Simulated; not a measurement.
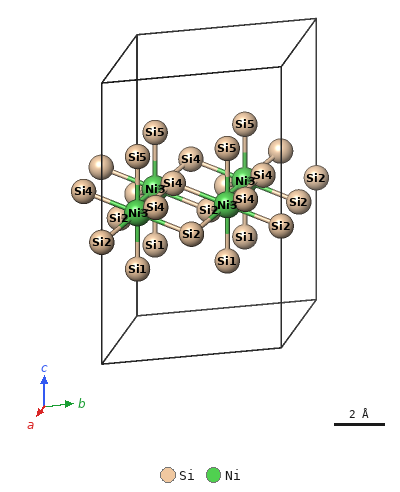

Figure 1. The input geometry (ball-and-stick view of the 2 × 2 repeat of the cell, with the vacuum cut short, seen slightly off an axis; bonded neighbours outside the cell are drawn too; atoms are numbered from 1 in the order of the input).

Single-point calculation of NiSi4

NiSi4 (slab, 5 atoms in the cell), computed with DFT, LDA, plane waves, PAW, no spin polarisation.

The structure derives from an entry of the Crystallography Open Database. Figures and captions count atoms from 1; the log counts them from 0 in places.

## Input file
```yaml
crystal:
  lattice:
    - [3.8123023599, 0.0, 0.0]
    - [-1.90615118, 3.3015506906, 0.0]
    - [0.0, 0.0, 19.6690977635]
  atoms:
    - { symbol: Si, position: [0.6666666667, 0.3333333333, 0.3813087967] }
    - { symbol: Si, position: [0.0, 0.0, 0.4604362656] }
    - { symbol: Ni, position: [0.6666666667, 0.3333333333, 0.5] }
    - { symbol: Si, position: [0.3333333333, 0.6666666667, 0.5395637344] }
    - { symbol: Si, position: [0.6666666667, 0.3333333333, 0.6186912033] }
kpoints:
  mp_grid: { grid: [9, 9, 1] }
hamiltonian:
  xc: lda
scf:
  occupations: { method: gaussian, width: 0.1 }
output:
  forces: true
  eigenvalues: true
  stress: true
efield:
  axis: 3
  dipole_correction: true
  ramp_width: 0.04
```

Launch command:
```bash
dft run input.yaml --threads 1 --pin off --max-ram 2560MiB --backend cpu --events-out ev --progress --plain --runs-dir out
```

## The program's output
```
Engine: dft, aarch64-unknown-linux-gnu
Pseudopotentials: kind: paw
Pseudopotential: Si, paw, valence charge 4, recommended cutoff 420 eV (normal), Si.paw
Pseudopotential: Ni, paw, valence charge 18, recommended cutoff 420 eV (normal), Ni.paw
Functional definition: SPW92
  exchange = slater_x
  correlation = pw_c
Crystal: 5 atoms, lattice volume = 247.565 Å³
Basis set: ecut = 420 eV, 4841 PW (Γ)
Bands: 22, of which v1, the nominal top of the filled ones, is band 17 counted from 1 (16 counted from 0)
Symmetry: 6 space group operations
k-points: 12 of 81 (time reversal used)
Non-local potential: Si, projectors of the file, l = 0: 2, l = 1: 2, l = 2: 2
Non-local potential: Ni, projectors of the file, l = 0: 3, l = 1: 2, l = 2: 3, l = 3: 1
PAW form: soft (Blöchl's): semilocal exchange-correlation on the pseudo side does not see the compensation charge
PAW frozen core: Si, regenerated for the run's functional, and the local potential with it (the file was generated under x = pbe(κ = 0.804, μ = 0.2195149727645171), c = pbe(β = 0.06672455060314922))
PAW frozen core: Ni, regenerated for the run's functional, and the local potential with it (the file was generated under x = pbe(κ = 0.804, μ = 0.2195149727645171), c = pbe(β = 0.06672455060314922))
PAW one-centre angular grid: Si, 110 points (default); XC on 64 Gauss nodes
PAW one-centre angular grid: Ni, 590 points (default); XC on 64 Gauss nodes
Initial density: superposition of atomic densities (neutral atoms: chi_scale 0, normalization atom), corrected by the library's trained network
Initial wavefunctions: pseudopotential atomic-orbital guess
Functional: x = slater, c = lda
SCF iter   1: F=—  HF=-8206.325931 eV  |F-HF|=—  |Δ(HF+E_count)|=         —  Δρ=4.12e-3  dr2=3.87e-2  ethr=1.77e-3  p=0.000 e·Å  D=7.42e-14 V/Å  ΔV_dip=-0.00 eV  dr2_dipole=2.64e-9  V_vac-E_F(+/−)=4.84/4.84 eV  ⟨swp⟩=8.9  Hψ=1737  notcnv=0
efield: sawtooth ramp at fractional position 0.9800 (placed from the atoms, in the widest stretch of the axis that holds none; the zero of the levels goes with the place), width 0.0400; the density the first Hamiltonian is built on has a dipole p = 0.000 e·Å; the dipole correction subtracts the counter field D = 7.42e-14 V/Å, which shifts the + side's vacuum level by -0.00 eV against the − side's; the planar-averaged density in the ramp window peaks in size at 1.1e-5 e/Å³
preconditioner: auto → LDOS  [insulator: Δε(μ)=0.126 eV  Ē_g=6.635 eV  σ=0.100 eV  W_gap=0.54  n_scr=30 (ndim 8)  ℏωp=12.0 eV  f_vac=0.575  D(μ)=1.70/eV (n_scr^D=6)  ε∞_Penn≈4.3  β→1.0]
SCF iter   2: F=—  HF=-8206.324929 eV  |F-HF|=—  |Δ(HF+E_count)|=   1.00e-3  Δρ=5.70e-3  dr2=5.09e-2  ethr=1.14e-4  p=0.000 e·Å  D=2.89e-5 V/Å  ΔV_dip=-0.00 eV  dr2_dipole=3.66e-8  V_vac-E_F(+/−)=5.21/5.21 eV  ⟨swp⟩=2.1  Hψ=620  notcnv=0  defer=9
SCF iter   3: F=—  HF=-8206.318671 eV  |F-HF|=—  |Δ(HF+E_count)|=   6.26e-3  Δρ=4.65e-3  dr2=3.47e-2  ethr=1.14e-4  p=-0.000 e·Å  D=-3.40e-6 V/Å  ΔV_dip=0.00 eV  dr2_dipole=2.24e-9  V_vac-E_F(+/−)=5.21/5.21 eV  ⟨swp⟩=2.0  Hψ=496  notcnv=0  defer=9
SCF iter   4: F=—  HF=-8206.315370 eV  |F-HF|=—  |Δ(HF+E_count)|=   3.30e-3  Δρ=2.25e-3  dr2=8.27e-3  ethr=1.02e-4  p=-0.000 e·Å  D=-1.07e-5 V/Å  ΔV_dip=0.00 eV  dr2_dipole=7.71e-9  V_vac-E_F(+/−)=5.21/5.21 eV  ⟨swp⟩=1.4  Hψ=280  notcnv=0  defer=9
SCF iter   5: F=—  HF=-8206.314362 eV  |F-HF|=—  |Δ(HF+E_count)|=   1.01e-3  Δρ=7.92e-4  dr2=1.02e-3  ethr=2.43e-5  p=0.000 e·Å  D=2.83e-6 V/Å  ΔV_dip=-0.00 eV  dr2_dipole=1.81e-10  V_vac-E_F(+/−)=5.21/5.21 eV  ⟨swp⟩=2.2  Hψ=334  notcnv=0  defer=9
SCF iter   6: F=—  HF=-8206.314190 eV  |F-HF|=—  |Δ(HF+E_count)|=   1.72e-4  Δρ=9.69e-5  dr2=1.45e-5  ethr=3.00e-6  p=0.000 e·Å  D=4.91e-7 V/Å  ΔV_dip=-0.00 eV  dr2_dipole=5.59e-14  V_vac-E_F(+/−)=5.21/5.21 eV  ⟨swp⟩=2.5  Hψ=455  notcnv=0  defer=9
SCF iter   7: F=—  HF=-8206.314245 eV  |F-HF|=—  |Δ(HF+E_count)|=   5.54e-5  Δρ=3.30e-5  dr2=1.77e-6  ethr=4.26e-8  p=0.000 e·Å  D=2.29e-7 V/Å  ΔV_dip=-0.00 eV  dr2_dipole=5.46e-13  V_vac-E_F(+/−)=5.21/5.21 eV  ⟨swp⟩=2.2  Hψ=463  notcnv=0  defer=8
SCF iter   8: F=-8206.314247 eV  HF=-8206.314247 eV  |F-HF|=5.15e-7  |Δ(HF+E_count)|=   1.52e-6  Δρ=7.33e-6  dr2=5.65e-8  ethr=2.94e-10  p=0.000 e·Å  D=1.45e-7 V/Å  ΔV_dip=-0.00 eV  dr2_dipole=2.80e-13  V_vac-E_F(+/−)=5.21/5.21 eV  ⟨swp⟩=10.2  Hψ=1671  notcnv=0
SCF 1 converged in 8 iterations: F = -8206.314247 eV  dr2 = 5.65e-8
  greatest PAW one-centre occupation: 1.001 electrons in one spin orbital (limit 2), on the Ni atom at site 2 (counted from 0), in its partial waves of l = 1
```

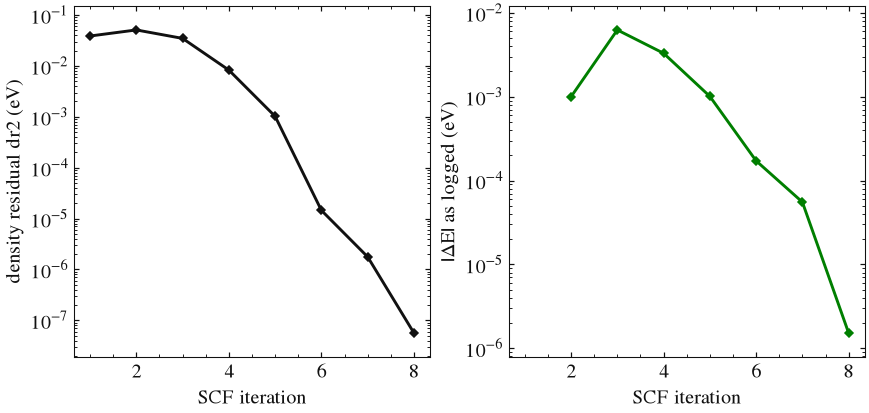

Figure 2. Convergence of the self-consistent field: density residual dr2 and size of the energy change against the SCF iteration. The residual falls almost steadily, with no more than small rises.

```
SCF converged after 8 iterations
Free energy (F): -8206.314247 eV
Harris-Foulkes:  -8206.314247 eV  (|F-HF|=5.15e-7)
Internal energy: -8206.305369 eV  (E = F + TS)
E sigma→0 (E₀):  -8206.309808 eV
Entropy (-TS):   -0.008879 eV (-1.776 meV/atom)
Fermi energy:    -0.488321 eV
Dipole field:    D = -0.000000 V/Å  (p = -0.000001 e·Å, saw-weighted, corrected)
Work function:   Φ+ = 5.2104 eV   Φ− = 5.2104 eV
Levels:          The Fermi level and band energies are counted from a zero that moves with the ramp; work functions are not
--- Per-component energies (eV) ---
  E_band       = -724.976665
  E_kinetic    = 440.932615
  E_local      = -21798.480674  (includes V_loc(G=0)·N_el)
  E_nonlocal   = 739.725029
  E_hartree    = 10359.441838
  E_xc         = -303.044611
  E_vxc        = -296.910820  (∫ρ·V_xc dr)
  E_paw        = -3502.000632  (= ΣΔE_a)
  E_vpaw       = -529.106897  (= ΣTr[D̂ρ^β])
  E_aug_tail   = 0.000486  (compensation charges beyond the density's cutoff)
  E_efield     = 0.000000  (sawtooth field / dipole correction)
  E_vefield    = 0.000000  (∫n·V_field dr)
  E_ewald      = 5856.349137
  E_core_change = 0.771443  (= ΣΔE_core)
  E_smearing   = -0.008879  (= −TS)
  E_closure    = -0.000000  (closes the sum)
  Σ components = -8206.314247   (vs F -8206.314247, Δ=0.00e0)
--- Forces (eV/Å), atoms counted from 1 ---
  atom   1  Si     0.00000000    -0.00000000     0.45019852
  atom   2  Si     0.00000000    -0.00000000    -1.11689974
  atom   3  Ni    -0.00000000     0.00000000    -0.00000128
  atom   4  Si    -0.00000000     0.00000000     1.11689951
  atom   5  Si    -0.00000000     0.00000000    -0.45019812
  max |Σ_I F_I| component: 1.10e-6 eV/Å
--- Stress (GPa, compression-positive) ---
       -3.867367       0.000000      -0.000000
        0.000000      -3.867367       0.000000
       -0.000000       0.000000      -0.234736
  P = ⅓ Tr σ = -2.6565 GPa (-26.565 kbar)
--- Band table (eV; the first three rows and the last of 12) ---
  k-point 0: bands = ["-104.0072", "-64.8740", "-64.8740", "-64.7674", "-12.9587", "-10.0806", "-7.6543", "-5.1399", "-5.1399", "-3.7422", "-3.7333", "-3.7333", "-3.4707", "-0.7210", "-0.7210", "0.3669", "1.0433", "1.2574", "1.2574", "2.4582", "2.4582", "2.6764"]
  k-point 1: bands = ["-104.0072", "-64.8741", "-64.8741", "-64.7674", "-12.7956", "-9.9477", "-7.5546", "-5.4196", "-5.0806", "-3.9121", "-3.7653", "-3.7167", "-3.2050", "-1.8060", "-1.1688", "-0.0492", "0.4103", "1.2358", "1.3798", "2.4305", "2.6085", "3.3027"]
  k-point 2: bands = ["-104.0072", "-64.8744", "-64.8741", "-64.7674", "-12.3113", "-9.5630", "-7.3268", "-6.1337", "-4.9097", "-4.4194", "-3.8398", "-3.6784", "-3.1606", "-2.6128", "-1.9675", "-1.2562", "-0.1089", "0.7983", "0.8905", "2.2568", "2.6271", "2.6805"]
  k-point 11: bands = ["-104.0072", "-64.8746", "-64.8746", "-64.7673", "-9.0504", "-9.0504", "-8.7190", "-7.3102", "-5.4766", "-5.4766", "-4.7447", "-3.7320", "-3.7320", "-2.8575", "-2.3285", "-2.3285", "-1.0930", "-1.0930", "-0.9048", "2.8858", "2.8858", "3.2519"]
```

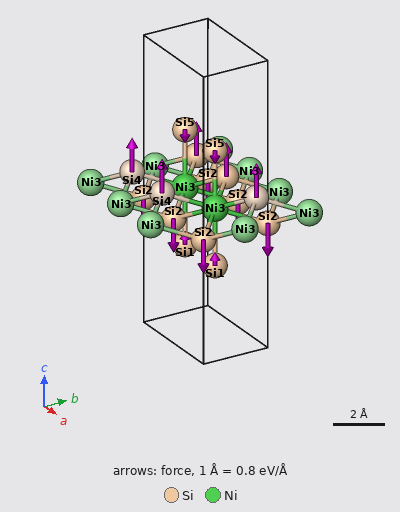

Figure 3. Forces on the atoms as pink arrows (ball-and-stick view of the 2 × 1 repeat of the cell, with the vacuum cut short, seen slightly off an axis; neighbours outside the cell are drawn fainter; atoms are numbered from 1 in the order of the input). The largest act on Si2, Si4 (1.12 eV/Å); Si1, Si5 (0.45 eV/Å). The geometry is not a stationary point of this energy.

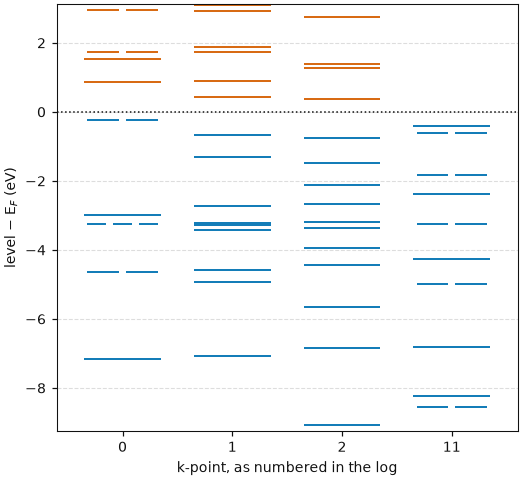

Figure 4. Kohn–Sham levels near the Fermi level (dotted) at the few k-points that the log prints; levels within 0.02 eV of each other stand side by side. The system is metallic on the full mesh.

## Key numbers

| quantity | value |
| --- | --- |
| outcome | converged |
| electrons treated | 34 |
| free energy | −8206.3142 eV |
| Fermi energy | −0.488 eV |
| gap on the k-point mesh | none (metallic) |
| largest force (length of the vector) | 1.117 eV/Å |
| hardware | 1 thread of Arm Neoverse V1, 112 GiB of memory available, shared host |
| wall time | 7.6 s |
| peak memory | 0.37 GiB |

## Notes

Settings chosen away from the usual ones: hamiltonian.xc set to lda (from pbesol); basis.ecutwfc removed. The run has no spin polarisation, so a magnetic state may lie lower.
